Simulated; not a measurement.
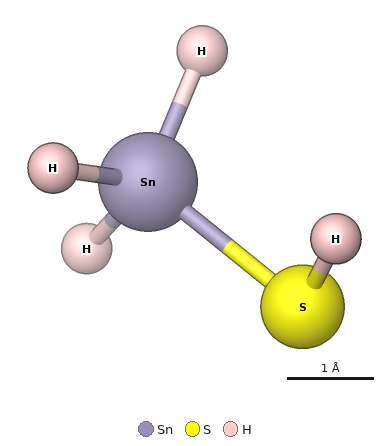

Figure 1. The input geometry (ball-and-stick view, seen at a tilt). Sticks mark near contacts. Bond lengths as drawn: H–S 1.34 Å, H–Sn 1.70 to 1.71 Å and S–Sn 2.41 Å.

# Single-point calculation of SnH4S

The run: single-point calculation of SnH4S. Method and program: RKS B97M-V/def2-TZVPP.

The geometry comes from this level: PBE0-D4/def2-TZVP.

### The input
```yaml
crystal:
  periodic: [false, false, false]
  atoms:
    - {symbol: Sn, position_ang: [-1.078938, -0.872712, 0.454104]}
    - {symbol: S, position_ang: [0.901499, -0.118179, 1.591680]}
    - {symbol: H, position_ang: [-0.504611, -1.853616, -0.811257]}
    - {symbol: H, position_ang: [-2.053094, -1.760261, 1.536816]}
    - {symbol: H, position_ang: [-1.939116, 0.473676, -0.142769]}
    - {symbol: H, position_ang: [0.218948, 0.602149, 2.496899]}
basis:
  gaussian: {orbitals: def2-TZVPP}
hamiltonian: {xc: {name: B97M-V}}
```

Run on 8 threads of Arm Neoverse V2, 23 GiB of memory available, shared host.

Command:
```bash
dft run in.yaml --threads 8 --pin off --events-out ev --progress --plain --max-ram 19148MiB
```

### Output
```
Functional definition: B97M-V
  name "B97M-V"
  cite "Mardirossian & Head-Gordon, J. Chem. Phys. 142, 074111 (2015) doi:10.1063/1.4907719"
  cite "Becke, J. Chem. Phys. 107, 8554 (1997) doi:10.1063/1.475007"
  cite "Vydrov & Van Voorhis, J. Chem. Phys. 133, 244103 (2010) doi:10.1063/1.3521275"
  # Of w^i u^j: cxij and so on, Table III.
  parameter cx00 = 1.000
  parameter cx01 = 1.308
  parameter cx02 = 1.901
  parameter cx10 = 0.416
  parameter cx11 = 3.070
  parameter css00 = 1.000
  parameter css02 = -1.855
  parameter css10 = -5.668
  parameter css32 = -20.497
  parameter css42 = -20.364
  parameter cos00 = 1.000
  parameter cos01 = 1.573
  parameter cos03 = -6.298
  parameter cos10 = 2.535
  parameter cos32 = -6.427
  parameter b = 6.0
  parameter c = 0.01
  gx(w, u) = cx00 + cx01*u + cx02*u^2 + (cx10 + cx11*u)*w
  gss(w, u) = css00 + css02*u^2 + css10*w + (css32*w^3 + css42*w^4)*u^2
  gos(w, u) = cos00 + cos01*u + cos03*u^3 + cos10*w + cos32*w^3*u^2
  exchange = spin_sum(e_x_unif_s*gx(b97_w, b97_u_x))
  correlation = spin_sum(e_c_pw_mod_same_spin*gss(b97_w, b97_u_same))
      + integral(e_c_pw_mod_opposite_spin*gos(b97_w_opposite, b97_u_opposite)) + vv10(b, c)
908 factors; their error is unknown
mean field evaluation 1: about -16728.7121 eV, gradient 2.0e1 eV
mean field evaluation 2: about -16728.6514 eV, gradient 2.3e1 eV
mean field evaluation 4: about -16729.9887 eV, gradient 1.2e0 eV
mean field evaluation 8: about -16729.9879 eV, gradient 2.7e-2 eV
mean field -16729.98794405 eV, -614.8157169506 hartree, gradient 3.8e-5 eV, S^2 0.000000; 0 other end points of the search recorded, 0 dependent functions left out
reference -16729.98801077 eV, -614.8157194025 hartree; 21, 21 occupied and 127, 127 virtual orbitals, 908 factors
Total energy: -16729.98801077 eV, -614.8157194025 hartree
```

### Results in brief

| quantity | value |
| --- | --- |
| outcome | converged |
| total energy | −16729.9880 eV |
| SCF solution under orbital rotations | stable |
| wall time | 1.6 s (CPU time 11 s) |
| peak memory | 0.47 GiB |
